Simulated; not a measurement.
# K2TiF6 (P-3m1): the host for defect calculations

Aim: the runs on the perfect crystal K2TiF6 (P-3m1) that a defect calculation needs first.

Main program and level: unnamed code; plane-wave PAW DFT, PBEsol; relaxation of the defect-free supercell from its symmetric sites, in the first sound run; inputs show where later runs differ.

### 1. Starting point

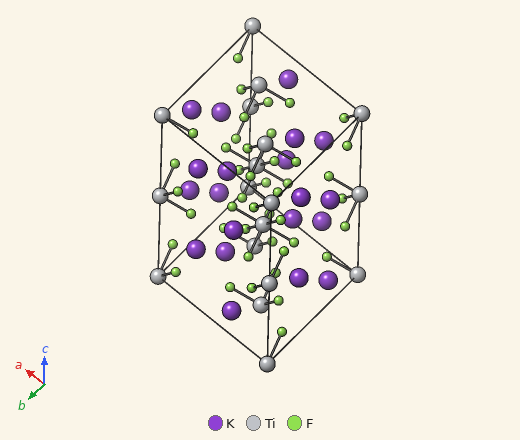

The cell as given, from a free direction (potassium purple, titanium light grey, fluorine green). Some periodic images of atoms are drawn too.

The cell holds 54 atoms: 12 K, 6 Ti and 36 F. Cell: a = 9.892 Å, b = 9.892 Å, c = 9.271 Å, α = 90.0°, β = 90.0°, γ = 120.0°.

### 2. Defect free supercell relaxed from its symmetric sites

This cell, the one that will hold the defects, is built from the relaxed host. Its coarser k-points can move the atoms a little, so it is relaxed from the symmetric sites, as the reference for the test of stability.

Input file pristine.symmetric/input.yaml:

```yaml
crystal:
  lattice:
    - [8.5671013873, 4.9462182921, 0.0]
    - [-8.5671013873, 4.9462182921, 0.0]
    - [0.0, 0.0, 9.2707957532]
  atoms:
    - { symbol: K, position: [0.0, 0.6666666667, 0.3499060647] }
    - { symbol: K, position: [0.3333333333, 0.3333333333, 0.3499060647] }
    - { symbol: K, position: [0.6666666667, 0.0, 0.3499060647] }
    - { symbol: K, position: [0.0, 0.3333333333, 0.1500939353] }
    - { symbol: K, position: [0.3333333333, 0.0, 0.1500939353] }
    - { symbol: K, position: [0.6666666667, 0.6666666667, 0.1500939353] }
    - { symbol: Ti, position: [0.0, 0.0, 0.0] }
    - { symbol: Ti, position: [0.3333333333, 0.6666666667, 0.0] }
    - { symbol: Ti, position: [0.6666666667, 0.3333333333, 0.0] }
    - { symbol: F, position: [0.157071232, 0.0, 0.3872770639] }
    - { symbol: F, position: [0.4904045653, 0.6666666667, 0.3872770639] }
    - { symbol: F, position: [0.8237378986, 0.3333333333, 0.3872770639] }
    - { symbol: F, position: [0.0, 0.157071232, 0.3872770639] }
    - { symbol: F, position: [0.3333333333, 0.8237378986, 0.3872770639] }
    - { symbol: F, position: [0.6666666667, 0.4904045653, 0.3872770639] }
    - { symbol: F, position: [0.1762621014, 0.5095954347, 0.3872770639] }
    - { symbol: F, position: [0.5095954347, 0.1762621014, 0.3872770639] }
    - { symbol: F, position: [0.842928768, 0.842928768, 0.3872770639] }
    - { symbol: F, position: [0.157071232, 0.157071232, 0.1127229361] }
    - { symbol: F, position: [0.4904045653, 0.8237378986, 0.1127229361] }
    - { symbol: F, position: [0.8237378986, 0.4904045653, 0.1127229361] }
    - { symbol: F, position: [0.1762621014, 0.6666666667, 0.1127229361] }
    - { symbol: F, position: [0.5095954347, 0.3333333333, 0.1127229361] }
    - { symbol: F, position: [0.842928768, 0.0, 0.1127229361] }
    - { symbol: F, position: [0.0, 0.842928768, 0.1127229361] }
    - { symbol: F, position: [0.3333333333, 0.5095954347, 0.1127229361] }
    - { symbol: F, position: [0.6666666667, 0.1762621014, 0.1127229361] }
    - { symbol: K, position: [0.0, 0.6666666667, 0.8499060647] }
    - { symbol: K, position: [0.3333333333, 0.3333333333, 0.8499060647] }
    - { symbol: K, position: [0.6666666667, 0.0, 0.8499060647] }
    - { symbol: K, position: [0.0, 0.3333333333, 0.6500939353] }
    - { symbol: K, position: [0.3333333333, 0.0, 0.6500939353] }
    - { symbol: K, position: [0.6666666667, 0.6666666667, 0.6500939353] }
    - { symbol: Ti, position: [0.0, 0.0, 0.5] }
    - { symbol: Ti, position: [0.3333333333, 0.6666666667, 0.5] }
    - { symbol: Ti, position: [0.6666666667, 0.3333333333, 0.5] }
    - { symbol: F, position: [0.157071232, 0.0, 0.8872770639] }
    - { symbol: F, position: [0.4904045653, 0.6666666667, 0.8872770639] }
    - { symbol: F, position: [0.8237378986, 0.3333333333, 0.8872770639] }
    - { symbol: F, position: [0.0, 0.157071232, 0.8872770639] }
    - { symbol: F, position: [0.3333333333, 0.8237378986, 0.8872770639] }
    - { symbol: F, position: [0.6666666667, 0.4904045653, 0.8872770639] }
    - { symbol: F, position: [0.1762621014, 0.5095954347, 0.8872770639] }
    - { symbol: F, position: [0.5095954347, 0.1762621014, 0.8872770639] }
    - { symbol: F, position: [0.842928768, 0.842928768, 0.8872770639] }
    - { symbol: F, position: [0.157071232, 0.157071232, 0.6127229361] }
    - { symbol: F, position: [0.4904045653, 0.8237378986, 0.6127229361] }
    - { symbol: F, position: [0.8237378986, 0.4904045653, 0.6127229361] }
    - { symbol: F, position: [0.1762621014, 0.6666666667, 0.6127229361] }
    - { symbol: F, position: [0.5095954347, 0.3333333333, 0.6127229361] }
    - { symbol: F, position: [0.842928768, 0.0, 0.6127229361] }
    - { symbol: F, position: [0.0, 0.842928768, 0.6127229361] }
    - { symbol: F, position: [0.3333333333, 0.5095954347, 0.6127229361] }
    - { symbol: F, position: [0.6666666667, 0.1762621014, 0.6127229361] }
basis:
  ecutwfc: 420
  xc_grid: 2
hamiltonian:
  xc: pbesol
kpoints:
  mp_grid: { grid: [1, 1, 1], shift: [0.25, 0.25, 0.25] }
scf:
  occupations: { method: fermi_dirac, width: 0.01 }
  max_iter: 80
output:
  forces: true
relax:
  f_tol: 0.01
  max_steps: 60
  escape_saddle: false
checkpoint:
  write: "../pristine.symmetric.run"
  compress: false
  write_wavefunctions: false
  write_every: 100000
```

Run with:

```console
$ dft run input.yaml --threads 8 --pin off --max-ram 13189MiB --backend cpu --events-out ev --progress --plain --runs-dir out
```

Numbers of over 12 decimals in the logs are rounded to 6 here.

What it wrote:

```text
[... repeated set-up lines and file paths are left out, and long positions are rounded to six places ...]
Engine: dft, aarch64-unknown-linux-gnu
Pseudopotentials: kind: paw
Pseudopotential: K, paw, valence charge 9, recommended cutoff 420 eV (normal), K.paw
Pseudopotential: Ti, paw, valence charge 12, recommended cutoff 420 eV (normal), Ti.paw
Pseudopotential: F, paw, valence charge 7, recommended cutoff 420 eV (normal), F.paw
Functional definition: PBEsol
  exchange = pbesol_x
  correlation = pbesol_c
Crystal: 54 atoms, lattice volume = 785.695 Å³
Basis set: ecut = 420 eV, 15427 PW (Γ), exchange–correlation on 144×144×128 points (8 copies of the dense FFT grid, shifted against one another)
Bands: 270, of which v1, the nominal top of the filled ones, is band 216 counted from 1 (215 counted from 0)
Symmetry: 24 space group operations
k-points: 1
Non-local potential: K, projectors of the file, l = 0: 3, l = 1: 2, l = 2: 2
Non-local potential: Ti, projectors of the file, l = 0: 3, l = 1: 2, l = 2: 3, l = 3: 1
Non-local potential: F, projectors of the file, l = 0: 2, l = 1: 2, l = 2: 1
PAW form: soft (Blöchl's): semilocal exchange-correlation on the pseudo side does not see the compensation charge
PAW frozen core: K, regenerated for the run's functional, and the local potential with it (the file was generated under x = pbe(κ = 0.804, μ = 0.219515), c = pbe(β = 0.066725))
PAW frozen core: Ti, regenerated for the run's functional, and the local potential with it (the file was generated under x = pbe(κ = 0.804, μ = 0.219515), c = pbe(β = 0.066725))
PAW frozen core: F, regenerated for the run's functional, and the local potential with it (the file was generated under x = pbe(κ = 0.804, μ = 0.219515), c = pbe(β = 0.066725))
PAW one-centre angular grid: K, 110 points (default); XC on 64 Gauss nodes
PAW one-centre angular grid: Ti, 590 points (default); XC on 64 Gauss nodes
PAW one-centre angular grid: F, 110 points (default); XC on 64 Gauss nodes
Initial density: superposition of atomic densities (neutral atoms: chi_scale 0, normalization atom), corrected by the library's trained network
Initial wavefunctions: pseudopotential atomic-orbital guess
Functional: x = pbesol(κ = 0.804, μ = 0.123457), c = pbesol(β = 0.046)
SCF iter   1: F=—  HF=-61928.061380 eV  |F-HF|=—  |Δ(HF+E_count)|=         —  Δρ=1.34e-2  dr2=9.74e-1  ethr=1.77e-3  ⟨swp⟩=6.0  Hψ=1126  notcnv=0  defer=14
preconditioner: auto → Resta (q_TF=auto, 2.469 Å⁻¹)  ε∞=3.7  [insulator: Δε(μ)=4.856 eV  Ē_g=15.775 eV  σ=0.010 eV  W_gap=1.00  n_scr=198 (ndim 8)  ℏωp=26.0 eV  f_vac=0.077  D(μ)=0.00/eV (n_scr^D=0)  ε∞_Penn≈3.7]
SCF iter   2: F=—  HF=-61927.854012 eV  |F-HF|=—  |Δ(HF+E_count)|=   2.07e-1  Δρ=5.10e-3  dr2=1.78e-1  ethr=2.25e-4  ⟨swp⟩=2.0  Hψ=494  notcnv=0  defer=36
SCF iter   3: F=—  HF=-61927.817848 eV  |F-HF|=—  |Δ(HF+E_count)|=   3.62e-2  Δρ=1.24e-3  dr2=9.63e-3  ethr=4.13e-5  ⟨swp⟩=3.0  Hψ=378  notcnv=0  defer=36
SCF iter   4: F=—  HF=-61927.817119 eV  |F-HF|=—  |Δ(HF+E_count)|=   7.29e-4  Δρ=4.23e-4  dr2=9.67e-4  ethr=2.23e-6  ⟨swp⟩=2.0  Hψ=462  notcnv=0  defer=36
SCF iter   5: F=—  HF=-61927.817174 eV  |F-HF|=—  |Δ(HF+E_count)|=   5.49e-5  Δρ=6.30e-5  dr2=2.72e-5  ethr=2.24e-7  ⟨swp⟩=2.0  Hψ=385  notcnv=0  defer=36
SCF iter   6: F=—  HF=-61927.817195 eV  |F-HF|=—  |Δ(HF+E_count)|=   2.17e-5  Δρ=2.51e-5  dr2=3.22e-6  ethr=5.79e-10  ⟨swp⟩=4.0  Hψ=808  notcnv=0
SCF iter   7: F=-61927.817196 eV  HF=-61927.817196 eV  |F-HF|=1.02e-7  |Δ(HF+E_count)|=   7.63e-8  Δρ=4.54e-6  dr2=1.26e-7  ethr=5.79e-10  ⟨swp⟩=3.0  Hψ=706  notcnv=0
SCF 1 converged in 7 iterations: F = -61927.817196 eV  dr2 = 1.26e-7
  greatest PAW one-centre occupation: 0.999 electrons in one spin orbital (limit 2), on the Ti atom at site 35 (counted from 0), in its partial waves of l = 0
relax step   1: F+E_penalty+E_count = -61927.81719567 eV  Δ(F+E_penalty+E_count) = +0.000e0 eV  max|allowed force component| = 4.848e-3 eV/Å  Δτ_max = 0.0000 Å  (7 SCF iters, dr2 threshold 2.50e-6 eV, accepted)
Initial density: handed on by an earlier stage of this run
Initial wavefunctions: those handed on with the density
iter 1 solved again at ethr=3.12e-11 eV; its pass at ethr=3.10e-3 eV (dr2=1.35e-7 eV) is discarded
SCF iter   1: F=—  HF=-61927.817402 eV  |F-HF|=—  |Δ(HF+E_count)|=         —  Δρ=4.84e-6  dr2=1.33e-7  ethr=3.12e-11  ⟨swp⟩=1.0  Hψ=634  notcnv=0  defer=36
SCF iter   2: F=—  HF=-61927.817196 eV  |F-HF|=—  |Δ(HF+E_count)|=   2.06e-4  Δρ=2.29e-6  dr2=3.79e-8  ethr=2.31e-11  ⟨swp⟩=2.0  Hψ=913  notcnv=0
SCF iter   3: F=-61927.817196 eV  HF=-61927.817196 eV  |F-HF|=2.14e-8  |Δ(HF+E_count)|=   5.59e-8  Δρ=1.29e-6  dr2=1.59e-8  ethr=8.77e-12  ⟨swp⟩=2.0  Hψ=646  notcnv=0
SCF 2 converged in 3 iterations: F = -61927.817196 eV  dr2 = 1.59e-8
relax step   2: F+E_penalty+E_count = -61927.81719571 eV  Δ(F+E_penalty+E_count) = -4.804e-8 eV  max|allowed force component| = 4.829e-3 eV/Å  Δτ_max = 0.0000 Å  (3 SCF iters, accepted)
SCF converged after 3 iterations
Free energy (F): -61927.817196 eV
Harris-Foulkes:  -61927.817196 eV  (|F-HF|=2.14e-8)
Internal energy: -61927.817196 eV  (E = F + TS)
E sigma→0 (E₀):  -61927.817196 eV
Fermi energy:    4.119903 eV
--- Per-component energies (eV) ---
  E_band       = -4024.608274
  E_kinetic    = 12095.116582
  E_local      = -36491.932207  (includes V_loc(G=0)·N_el)
  E_nonlocal   = 2829.603460
  E_hartree    = 13802.434109
  E_xc         = -5022.420381
  E_vxc        = -6356.014493  (∫ρ·V_xc dr)
  E_paw        = -22223.033888  (= ΣΔE_a)
  E_vpaw       = -3706.329463  (= ΣTr[D̂ρ^β])
  E_aug_tail   = 0.072573  (compensation charges beyond the density's cutoff)
  E_ewald      = -26921.316306
  E_core_change = 3.658863  (= ΣΔE_core)
  E_smearing   = -0.000000  (= −TS)
  E_closure    = 0.000000  (closes the sum)
  Σ components = -61927.817196   (vs F -61927.817196, Δ=0.00e0)
--- Forces (eV/Å), atoms counted from 1 ---
  atom   1  K      0.00000000     0.00008553     0.00019026
  atom   2  K      0.00000000     0.00008553     0.00019026
  atom   3  K     -0.00000000     0.00008553     0.00019026
  atom   4  K      0.00000000    -0.00008553    -0.00019026
  atom   5  K      0.00000000    -0.00008553    -0.00019026
  atom   6  K      0.00000000    -0.00008553    -0.00019026
  atom   7  Ti     0.00000000    -0.00000000     0.00000000
  atom   8  Ti     0.00000000    -0.00000000     0.00000000
  atom   9  Ti    -0.00000000    -0.00000000    -0.00000000
  atom  10  F      0.00181496     0.00090777     0.00407278
  atom  11  F      0.00181496     0.00090777     0.00407278
  atom  12  F      0.00181496     0.00090777     0.00407278
  atom  13  F     -0.00181496     0.00090777     0.00407278
  atom  14  F     -0.00181496     0.00090777     0.00407278
  atom  15  F     -0.00181496     0.00090777     0.00407278
  atom  16  F     -0.00000000    -0.00124454     0.00482888
  atom  17  F     -0.00000000    -0.00124454     0.00482888
  atom  18  F      0.00000000    -0.00124454     0.00482888
  atom  19  F      0.00000000     0.00124454    -0.00482888
  atom  20  F      0.00000000     0.00124454    -0.00482888
  atom  21  F      0.00000000     0.00124454    -0.00482888
  atom  22  F     -0.00181496    -0.00090777    -0.00407278
  atom  23  F     -0.00181496    -0.00090777    -0.00407278
  atom  24  F     -0.00181496    -0.00090777    -0.00407278
  atom  25  F      0.00181496    -0.00090777    -0.00407278
  atom  26  F      0.00181496    -0.00090777    -0.00407278
  atom  27  F      0.00181496    -0.00090777    -0.00407278
  atom  28  K     -0.00000000     0.00008553     0.00019026
  atom  29  K     -0.00000000     0.00008553     0.00019026
  atom  30  K      0.00000000     0.00008553     0.00019026
  atom  31  K      0.00000000    -0.00008553    -0.00019026
  atom  32  K     -0.00000000    -0.00008553    -0.00019026
  atom  33  K      0.00000000    -0.00008553    -0.00019026
  atom  34  Ti     0.00000000     0.00000000     0.00000000
  atom  35  Ti     0.00000000     0.00000000    -0.00000000
  atom  36  Ti    -0.00000000    -0.00000000    -0.00000000
  atom  37  F      0.00181496     0.00090777     0.00407278
  atom  38  F      0.00181496     0.00090777     0.00407278
  atom  39  F      0.00181496     0.00090777     0.00407278
  atom  40  F     -0.00181496     0.00090777     0.00407278
  atom  41  F     -0.00181496     0.00090777     0.00407278
  atom  42  F     -0.00181496     0.00090777     0.00407278
  atom  43  F      0.00000000    -0.00124454     0.00482888
  atom  44  F     -0.00000000    -0.00124454     0.00482888
  atom  45  F      0.00000000    -0.00124454     0.00482888
  atom  46  F      0.00000000     0.00124454    -0.00482888
  atom  47  F     -0.00000000     0.00124454    -0.00482888
  atom  48  F     -0.00000000     0.00124454    -0.00482888
  atom  49  F     -0.00181496    -0.00090777    -0.00407278
  atom  50  F     -0.00181496    -0.00090777    -0.00407278
  atom  51  F     -0.00181496    -0.00090777    -0.00407278
  atom  52  F      0.00181496    -0.00090777    -0.00407278
  atom  53  F      0.00181496    -0.00090777    -0.00407278
  atom  54  F      0.00181496    -0.00090777    -0.00407278
  max |Σ_I F_I| component: 1.30e-17 eV/Å
--- Relaxed structure (2 steps of the walk, 2 accepted, 0 SCFs on fresh bases) ---
  F+E_penalty+E_count = -61927.81719571 eV   max|allowed force component| = 4.829e-3 eV/Å
  atoms:
    - { symbol: K, position: [-5.551115123125783e-17, 0.666667, 0.3499060647] }
    - { symbol: K, position: [0.333333, 0.333333, 0.3499060647] }
    - { symbol: K, position: [0.666667, -5.551115123125783e-17, 0.3499060647] }
    - { symbol: K, position: [-2.7755575615628914e-17, 0.333333, 0.1500939353] }
    - { symbol: K, position: [0.333333, -2.7755575615628914e-17, 0.1500939353] }
    - { symbol: K, position: [0.666667, 0.666667, 0.1500939353] }
    - { symbol: Ti, position: [0.0, 0.0, 0.0] }
    - { symbol: Ti, position: [0.333333, 0.666667, 0.0] }
    - { symbol: Ti, position: [0.666667, 0.333333, 0.0] }
    - { symbol: F, position: [0.157071, -1.3877787807814457e-17, 0.3872770639] }
    - { symbol: F, position: [0.4904045653, 0.666667, 0.3872770639] }
    - { symbol: F, position: [0.823738, 0.333333, 0.3872770639] }
    - { symbol: F, position: [-1.3877787807814457e-17, 0.157071, 0.3872770639] }
    - { symbol: F, position: [0.333333, 0.823738, 0.3872770639] }
    - { symbol: F, position: [0.666667, 0.4904045653, 0.3872770639] }
    - { symbol: F, position: [0.176262, 0.5095954347, 0.3872770639] }
    - { symbol: F, position: [0.5095954347, 0.176262, 0.3872770639] }
    - { symbol: F, position: [0.842929, 0.842929, 0.3872770639] }
    - { symbol: F, position: [0.157071, 0.157071, 0.1127229361] }
    - { symbol: F, position: [0.490405, 0.823738, 0.1127229361] }
    - { symbol: F, position: [0.823738, 0.490405, 0.1127229361] }
    - { symbol: F, position: [0.176262, 0.666667, 0.1127229361] }
    - { symbol: F, position: [0.5095954347, 0.333333, 0.1127229361] }
    - { symbol: F, position: [0.842929, 0.0, 0.1127229361] }
    - { symbol: F, position: [0.0, 0.842929, 0.1127229361] }
    - { symbol: F, position: [0.333333, 0.5095954347, 0.1127229361] }
    - { symbol: F, position: [0.666667, 0.176262, 0.1127229361] }
    - { symbol: K, position: [-5.551115123125783e-17, 0.666667, 0.8499060647] }
    - { symbol: K, position: [0.333333, 0.333333, 0.8499060647] }
    - { symbol: K, position: [0.666667, -5.551115123125783e-17, 0.8499060647] }
    - { symbol: K, position: [-2.7755575615628914e-17, 0.333333, 0.6500939353] }
    - { symbol: K, position: [0.333333, -2.7755575615628914e-17, 0.6500939353] }
    - { symbol: K, position: [0.666667, 0.666667, 0.6500939353] }
    - { symbol: Ti, position: [0.0, 0.0, 0.5] }
    - { symbol: Ti, position: [0.333333, 0.666667, 0.5] }
    - { symbol: Ti, position: [0.666667, 0.333333, 0.5] }
    - { symbol: F, position: [0.157071, -1.3877787807814457e-17, 0.887277] }
    - { symbol: F, position: [0.4904045653, 0.666667, 0.887277] }
    - { symbol: F, position: [0.823738, 0.333333, 0.887277] }
    - { symbol: F, position: [-1.3877787807814457e-17, 0.157071, 0.887277] }
    - { symbol: F, position: [0.333333, 0.823738, 0.887277] }
    - { symbol: F, position: [0.666667, 0.4904045653, 0.887277] }
    - { symbol: F, position: [0.176262, 0.5095954347, 0.887277] }
    - { symbol: F, position: [0.5095954347, 0.176262, 0.887277] }
    - { symbol: F, position: [0.842929, 0.842929, 0.887277] }
    - { symbol: F, position: [0.157071, 0.157071, 0.6127229361] }
    - { symbol: F, position: [0.490405, 0.823738, 0.6127229361] }
    - { symbol: F, position: [0.823738, 0.490405, 0.6127229361] }
    - { symbol: F, position: [0.176262, 0.666667, 0.6127229361] }
    - { symbol: F, position: [0.5095954347, 0.333333, 0.6127229361] }
    - { symbol: F, position: [0.842929, 0.0, 0.6127229361] }
    - { symbol: F, position: [0.0, 0.842929, 0.6127229361] }
    - { symbol: F, position: [0.333333, 0.5095954347, 0.6127229361] }
    - { symbol: F, position: [0.666667, 0.176262, 0.6127229361] }
```

Elapsed: 7.4 s, on 8 threads of Arm Neoverse N1, shared host; peak memory 1.4 GiB.

No atom moved by 0.005 Å in the relaxation.

[end of part 1 of 2]

[Logs are printed without paths, hosts, clocks, repeated set-up lines and the standing remarks that a program may print on its own settings, such as how far it seeks lower states.]

[Hosts, paths, dates, database ids (printed as entryN), source tags and the programs' standing remarks are cut or masked in the printed files.]

[Runs of the host that timed out are not shown.]

[For some hosts the program warned that the k-mesh of the response run may be too coarse for force constants and the static dielectric constant; such warnings are not always shown.]
